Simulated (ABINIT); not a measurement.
**BN (Qingsongite): making up for missing bands**

Wanted: gap and time of BN (Qingsongite) with truncated and completed band sums.

Calculated with ABINIT 10.8.3; PBE and many-body steps on it, plane waves.

## (1) The starting structure

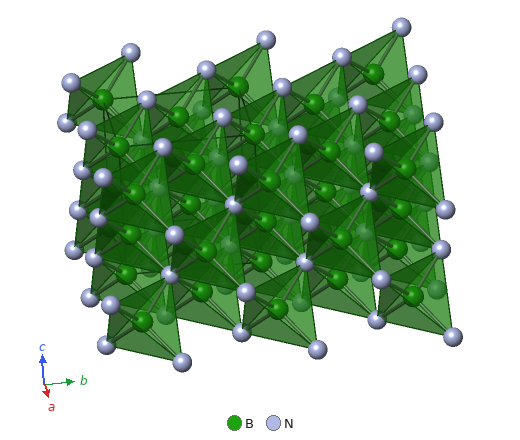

Start, viewed slightly off an axis; boron green, nitrogen light blue. 2×2×1 cells are drawn. This picture shows the conventional cell, with its axes. Some periodic images of atoms are drawn too.

The cell and positions come from the Crystallography Open Database and are kept as given unless a step says otherwise.

## (2) Empty states on the mesh, 8×8×8 mesh, 111 bands

This step: ABINIT 10.8.3; DFT, PBE, plane waves, norm-conserving pseudopotentials.

The sums over transitions need many empty states on a uniform mesh; this step solves for them.

run.abi

```
acell 3*1.0 Angstrom
rprim 
  -0.000000000000 1.807500000000 1.807500000000
  1.807500000000 0.000000000000 1.807500000000
  1.807500000000 1.807500000000 -0.000000000000
ntypat 2
znucl 5 7
natom 2
typat 1 2
xred 
  0.000000000000 0.000000000000 0.000000000000
  0.250000000000 0.250000000000 0.250000000000
pp_dirpath "pseudos"
pseudos "B.upf, N.upf"
ecut 36
ngkpt 8 8 8
nshiftk 1
shiftk 0 0 0
kptopt 1
chksymbreak 0
irdden 1
istwfk *1
nband 111
prtvol 0
optdriver 6
gwr_task "HDIAGO"
paral_kgb 0
occopt 1
indata_prefix "in"
outdata_prefix "out"
tmpdata_prefix "tmp"
```

Started as:

```sh
> OMP_NUM_THREADS=1 mpirun -n 4 abinit run.abi > log
```

The program printed:

```text
.Version 10.8.3 of ABINIT. v10.8.2 released Aug 2026.

 Symmetries : space group F-4 3 m (#216); Bravais cF (face-center cubic)
[... echo of the input left out ...]
== DATASET  1 ==================================================================
-   mpi_nproc: 4, omp_nthreads: 1 (-1 if OMP is not activated)

--- !DatasetInfo
iteration_state: {dtset: 1, }
dimensions: {natom: 2, nkpt: 29, mband: 111, nsppol: 1, nspinor: 1, nspden: 1, mpw: 869, }
cutoff_energies: {ecut:  36.0, pawecutdg:  -1.0, }
[...]
Indirect band gap semiconductor
 Fundamental gap:     4.535 (eV)
   VBM:     8.220 (eV) at k: [ 0.0000E+00,  0.0000E+00,  0.0000E+00]
   CBM:    12.755 (eV) at k: [ 5.0000E-01,  5.0000E-01,  0.0000E+00]
 Direct gap:         8.878 (eV) at k: [ 0.0000E+00,  0.0000E+00,  0.0000E+00]

== END DATASET(S) ==============================================================
================================================================================

 -outvars: echo values of variables after computation  --------
           etotal      0.0000000000E+00
            nband         111
             nkpt          29
          spgroup         216
 [... the other variables as echoed above ...]

 Calculation completed.
```

Elapsed: 8.2 s, on 4 MPI ranks of Arm Neoverse V1, shared host; peak memory 0.39 GiB; 33 s of CPU time.

This step gave:

```
gap                                                           : 4.535 eV
k of the valence top                                          : 0, 0, 0
k of the conduction bottom                                    : 0.5, 0.5, 0
least direct gap                                              : 8.878 eV
k points computed                                             : 29
lowest point of the top converged band, above the valence top : 212.9686 eV
```

On this mesh the gap is 4.535 eV.

The density comes from a self-consistent run that is not shown.

## (3) Screening, 8×8×8 mesh, 103 bands, screening to 304.8 eV

The RPA dielectric matrix is built and inverted for each q.

This step: RPA screening on PBE, plane waves, norm-conserving pseudopotentials.

Changes to run.abi since step 2:

```diff
@@ -20,10 +20,11 @@
 chksymbreak 0
-irdden 1
 istwfk *1
-nband 111
-prtvol 0
-optdriver 6
-gwr_task "HDIAGO"
-paral_kgb 0
 occopt 1
+irdwfk 1
+optdriver 3
+nband 103
+ecuteps 11.2
+inclvkb 2
+awtr 1
+symchi 1
 indata_prefix "in"
```

The program printed:

```text
.Version 10.8.3 of ABINIT. v10.8.2 released Aug 2026.

 Symmetries : space group F-4 3 m (#216); Bravais cF (face-center cubic)
[... echo of the input left out ...]
== DATASET  1 ==================================================================
-   mpi_nproc: 4, omp_nthreads: 1 (-1 if OMP is not activated)

--- !DatasetInfo
iteration_state: {dtset: 1, }
dimensions: {natom: 2, nkpt: 29, mband: 103, nsppol: 1, nspinor: 1, nspden: 1, mpw: 869, }
cutoff_energies: {ecut:  36.0, pawecutdg:  -1.0, }
electrons: {nelect:   8.00000000E+00, charge:   0.00000000E+00, occopt:   1.00000000E+00, tsmear:   1.00000000E-02, }

 SCREENING: Calculation of the susceptibility and dielectric matrices

 Based on a program developped by R.W. Godby, V. Olevano, G. Onida, and L. Reining.
 Incorporated in ABINIT by V. Olevano, G.-M. Rignanese, and M. Torrent.
.Using double precision arithmetic ; gwpc =  8

[... cell and pseudopotentials left out ...]
--------------------------------------------------------------------------------

 ==== K-mesh for the wavefunctions ====
 Number of points in the irreducible wedge :    29
[... list of points left out ...]
 Together with 24 symmetry operations and time-reversal symmetry
 yields   512 points in the full Brillouin Zone.

 ==== Q-mesh for the screening function ====
 Number of points in the irreducible wedge :    29
[... list of points left out ...]
 Together with 24 symmetry operations and time-reversal symmetry
 yields   512 points in the full Brillouin Zone.

 setmesh: FFT mesh size selected  =    20x   20x   20
          total number of points  =         8000

 vcoul_init : cutoff-mode = AUXILIARY_FUNCTION
 q-points for optical limit:   1
     1)      0.000010    0.000020    0.000030

- screening: taking advantage of time-reversal symmetry
- Maximum band index for partially occupied states nbvw = 4
- Remaining bands to be divided among processors   nbcw = 99
- Number of bands treated by each node ~24

 Number of electrons calculated from density =    8.0000; Expected =    8.0000
 average of density, n =  0.100376
 r_s =    1.3348
 omega_plasma =   30.5612 [eV]

 calculating chi0 at frequencies [eV] :
  1    0.000000E+00    0.000000E+00
  2    0.000000E+00    3.056116E+01

--------------------------------------------------------------------------------
  q-point number  1        q = ( 0.000000, 0.000000, 0.000000) [r.l.u.]
--------------------------------------------------------------------------------
[... chi0 elements left out ...]
 For q-point:  0.000010 0.000020 0.000030
  dielectric constant =   4.3109
  dielectric constant without local fields =   4.6611

  Average fulfillment of the sum rule on Im[epsilon] for q-point    1 :     93.78  [%]
[... wings left out ...]
  q-point number  2        q = ( 0.125000, 0.000000, 0.000000) [r.l.u.]
--------------------------------------------------------------------------------
[... chi0 elements left out ...]
  Average fulfillment of the sum rule on Im[epsilon] for q-point    2 :     99.52  [%]

 [... 27 further q-points ...]
```

It took 83 s on 4 MPI ranks; peak memory 0.83 GiB; 5.5 min of CPU time.

This step gave:

- ε∞ with local fields, on this mesh, along the program's q direction: 4.311
- the same without local fields: 4.661
- plasma frequency: 30.56 eV
- plane waves in the screening matrix: 137

Local fields lower ε∞ by 8 %.

## (4) 103 bands

The self-energy is evaluated for the states that the input lists, and the levels follow from it, in one-shot runs by the linearised quasiparticle equation.

This step: G0W0 on PBE, plane waves, norm-conserving pseudopotentials.

Changes to run.abi since step 3:

```diff
@@ -23,8 +23,17 @@
 irdwfk 1
-optdriver 3
+optdriver 4
 nband 103
+gwcalctyp 0
+ecutsigx 36
+symsigma 1
+nkptgw 2
+kptgw 
+  0.0000000000 0.0000000000 0.0000000000
+  0.5000000000 0.5000000000 0.0000000000
+bdgw 
+  2 7
+  3 6
 ecuteps 11.2
-inclvkb 2
-awtr 1
-symchi 1
+irdscr 1
+ppmodel 1
 indata_prefix "in"
```

The program printed:

```text
.Version 10.8.3 of ABINIT. v10.8.2 released Aug 2026.

 Symmetries : space group F-4 3 m (#216); Bravais cF (face-center cubic)
[... echo of the input left out ...]
== DATASET  1 ==================================================================
-   mpi_nproc: 4, omp_nthreads: 1 (-1 if OMP is not activated)

--- !DatasetInfo
iteration_state: {dtset: 1, }
dimensions: {natom: 2, nkpt: 29, mband: 103, nsppol: 1, nspinor: 1, nspden: 1, mpw: 869, }
cutoff_energies: {ecut:  36.0, pawecutdg:  -1.0, }
electrons: {nelect:   8.00000000E+00, charge:   0.00000000E+00, occopt:   1.00000000E+00, tsmear:   1.00000000E-02, }

 SIGMA: Calculation of the GW corrections

 Based on a program developped by R.W. Godby, V. Olevano, G. Onida, and L. Reining.
 Incorporated in ABINIT by V. Olevano, G.-M. Rignanese, and M. Torrent.
.Using double precision arithmetic ; gwpc =  8

[... cell and pseudopotentials left out ...]
--------------------------------------------------------------------------------

 ==== K-mesh for the wavefunctions ====
 Number of points in the irreducible wedge :    29
[... list of points left out ...]
 Together with 24 symmetry operations and time-reversal symmetry
 yields   512 points in the full Brillouin Zone.

 ==== Q-mesh for screening function ====
 Number of points in the irreducible wedge :    29
[... list of points left out ...]
 Together with 24 symmetry operations and time-reversal symmetry
 yields   512 points in the full Brillouin Zone.

 vcoul_init : cutoff-mode = AUXILIARY_FUNCTION
 q-points for optical limit:   1
     1)      0.000010    0.000020    0.000030
 setmesh: FFT mesh size selected  =    25x   25x   25
          total number of points  =        15625

 Number of electrons calculated from density =    8.0000; Expected =    8.0000
 average of density, n =  0.100376
 r_s =    1.3348
 omega_plasma =   30.5612 [eV]

 === KS Band Gaps ===
  >>>> For spin  1
   Minimum direct gap =   8.8782 [eV], located at k-point      :   0.0000  0.0000  0.0000
   Fundamental gap    =   4.5349 [eV], Top of valence bands at :   0.0000  0.0000  0.0000
                                       Bottom of conduction at :   0.5000  0.5000  0.0000
 SIGMA fundamental parameters:
 PLASMON POLE MODEL  1
 number of plane-waves for SigmaX                  869
 number of plane-waves for SigmaC and W            137
 number of plane-waves for wavefunctions           869
 number of bands                                   103
 number of independent spin polarizations            1
 number of spinorial components                      1
 number of k-points in IBZ                          29
 number of q-points in IBZ                          29
 number of symmetry operations                      24
 number of k-points in BZ                          512
 number of q-points in BZ                          512
 number of frequencies for dSigma/dE                 9
 frequency step for dSigma/dE [eV]                0.25
 number of omega for Sigma on real axis              0
 max omega for Sigma on real axis  [eV]           0.00
 zcut for avoiding poles [eV]                     0.10

 EPSILON^-1 parameters (SCR file):
 dimension of the eps^-1 matrix on file            137
 dimension of the eps^-1 matrix used               137
 number of plane-waves for wavefunctions           869
 number of bands                                   103
 number of q-points in IBZ                          29
 number of frequencies                               2
 number of real frequencies                          1
 number of imag frequencies                          1

 matrix elements of self-energy operator (all in [eV])

 Perturbative Calculation

--- !SelfEnergy_ee
iteration_state: {dtset: 1, }
kpoint     : [   0.000,    0.000,    0.000, ]
spin       : 1
KS_gap     :    8.878
QP_gap     :   10.971
Delta_QP_KS:    2.093
data: !SigmaeeData |
     Band     E0 <VxcDFT>   SigX SigC(E0)      Z dSigC/dE  Sig(E)    E-E0       E
        2   8.220 -18.520 -22.080   2.384   0.827  -0.209 -19.492  -0.973   7.248
        3   8.220 -18.520 -22.080   2.384   0.827  -0.209 -19.492  -0.973   7.248
        4   8.220 -18.520 -22.080   2.384   0.827  -0.209 -19.492  -0.973   7.248
        5  17.099 -13.778  -7.152  -5.297   0.842  -0.187 -12.658   1.120  18.219
        6  17.099 -13.778  -7.152  -5.297   0.842  -0.187 -12.658   1.120  18.219
        7  17.099 -13.778  -7.152  -5.297   0.842  -0.187 -12.658   1.120  18.219

--- !SelfEnergy_ee
iteration_state: {dtset: 1, }
kpoint     : [   0.500,    0.500,    0.000, ]
spin       : 1
KS_gap     :    9.442
QP_gap     :   11.422
Delta_QP_KS:    1.980
data: !SigmaeeData |
     Band     E0 <VxcDFT>   SigX SigC(E0)      Z dSigC/dE  Sig(E)    E-E0       E
        3   3.313 -16.496 -21.657   3.411   0.815  -0.227 -17.923  -1.426   1.887
        4   3.313 -16.496 -21.657   3.411   0.815  -0.227 -17.923  -1.426   1.887
        5  12.755 -12.570  -7.394  -4.527   0.854  -0.171 -12.016   0.554  13.309
        6  17.562 -12.696  -6.779  -5.121   0.851  -0.176 -12.019   0.677  18.239

== END DATASET(S) ==============================================================
================================================================================

 -outvars: echo values of variables after computation  --------
           etotal      0.0000000000E+00
            nband         103
             nkpt          29
          spgroup         216
 [... the other variables as echoed above ...]

 Calculation completed.
```

It took 12 s on 4 MPI ranks; peak memory 0.83 GiB; 47 s of CPU time.

Numbers from this step:

- G0W0 gap on the points computed: 6.061 eV
- starting gap on the mesh: 4.535 eV
- k of the valence top: 0, 0, 0
- k of the conduction bottom: 0.5, 0.5, 0
- Z at the valence top: 0.827
- Z at the conduction bottom: 0.854
- least direct G0W0 gap on the computed points: 10.97 eV

The gap on the mesh goes from 4.53 eV to 6.06 eV, a correction of +1.53 eV.

## (5) Screening, 8×8×8 mesh, 12 bands, screening to 304.8 eV

This step: RPA screening on PBE, plane waves, norm-conserving pseudopotentials.

Changes to run.abi since step 4:

```diff
@@ -23,17 +23,8 @@
 irdwfk 1
-optdriver 4
-nband 103
-gwcalctyp 0
-ecutsigx 36
-symsigma 1
-nkptgw 2
-kptgw 
-  0.0000000000 0.0000000000 0.0000000000
-  0.5000000000 0.5000000000 0.0000000000
-bdgw 
-  2 7
-  3 6
+optdriver 3
+nband 12
 ecuteps 11.2
-irdscr 1
-ppmodel 1
+inclvkb 2
+awtr 1
+symchi 1
 indata_prefix "in"
```

The program printed:

```text
.Version 10.8.3 of ABINIT. v10.8.2 released Aug 2026.

 Symmetries : space group F-4 3 m (#216); Bravais cF (face-center cubic)
[... echo of the input left out ...]
== DATASET  1 ==================================================================
-   mpi_nproc: 4, omp_nthreads: 1 (-1 if OMP is not activated)

--- !DatasetInfo
iteration_state: {dtset: 1, }
dimensions: {natom: 2, nkpt: 29, mband: 12, nsppol: 1, nspinor: 1, nspden: 1, mpw: 869, }
cutoff_energies: {ecut:  36.0, pawecutdg:  -1.0, }
electrons: {nelect:   8.00000000E+00, charge:   0.00000000E+00, occopt:   1.00000000E+00, tsmear:   1.00000000E-02, }

 SCREENING: Calculation of the susceptibility and dielectric matrices

 Based on a program developped by R.W. Godby, V. Olevano, G. Onida, and L. Reining.
 Incorporated in ABINIT by V. Olevano, G.-M. Rignanese, and M. Torrent.
.Using double precision arithmetic ; gwpc =  8

[... cell and pseudopotentials left out ...]
--------------------------------------------------------------------------------

 ==== K-mesh for the wavefunctions ====
 Number of points in the irreducible wedge :    29
[... list of points left out ...]
 Together with 24 symmetry operations and time-reversal symmetry
 yields   512 points in the full Brillouin Zone.

 ==== Q-mesh for the screening function ====
 Number of points in the irreducible wedge :    29
[... list of points left out ...]
 Together with 24 symmetry operations and time-reversal symmetry
 yields   512 points in the full Brillouin Zone.

 setmesh: FFT mesh size selected  =    20x   20x   20
          total number of points  =         8000

 vcoul_init : cutoff-mode = AUXILIARY_FUNCTION
 q-points for optical limit:   1
     1)      0.000010    0.000020    0.000030

- screening: taking advantage of time-reversal symmetry
- Maximum band index for partially occupied states nbvw = 4
- Remaining bands to be divided among processors   nbcw = 8
- Number of bands treated by each node ~2

 Number of electrons calculated from density =    8.0000; Expected =    8.0000
 average of density, n =  0.100376
 r_s =    1.3348
 omega_plasma =   30.5612 [eV]

 calculating chi0 at frequencies [eV] :
  1    0.000000E+00    0.000000E+00
  2    0.000000E+00    3.056116E+01

--------------------------------------------------------------------------------
  q-point number  1        q = ( 0.000000, 0.000000, 0.000000) [r.l.u.]
--------------------------------------------------------------------------------
[... chi0 elements left out ...]
 For q-point:  0.000010 0.000020 0.000030
  dielectric constant =   4.2782
  dielectric constant without local fields =   4.6145

  Average fulfillment of the sum rule on Im[epsilon] for q-point    1 :     18.82  [%]
[... wings left out ...]
  q-point number  2        q = ( 0.125000, 0.000000, 0.000000) [r.l.u.]
--------------------------------------------------------------------------------
[... chi0 elements left out ...]
  Average fulfillment of the sum rule on Im[epsilon] for q-point    2 :     75.01  [%]

 [... 27 further q-points ...]
```

It took 9.2 s on 4 MPI ranks; peak memory 0.41 GiB.

This step gave:

```
ε∞ with local fields, on this mesh, along the program's q direction : 4.278
the same without local fields                                       : 4.614
plasma frequency                                                    : 30.56 eV
plane waves in the screening matrix                                 : 137
```

(Part 1 of 2 ends here.)

[Paths, hosts, dates, memory and timing lines, banners, echoed tables and standing remarks are left out of the program output.]

[Logs are printed without paths, hosts, clocks, repeated set-up lines and the standing remarks that a program may print on its own settings, such as how far it seeks lower states.]

[Runs of the session that timed out or met a known fault of the program may be left out.]

[Hosts, paths, dates, database ids (printed as entryN), source tags and the programs' standing remarks are cut or masked in the printed files.]

[G0W0 gaps are taken among the corrected bands and points alone; a level outside them can change the order at an edge.]

[Where the unnamed code stands beside ABINIT at settings called matched, ABINIT's density can come from a denser mesh and the files from another edition; pairs whose starting gaps differed by over 0.03 eV were left out, so agreement reads better than it is.]
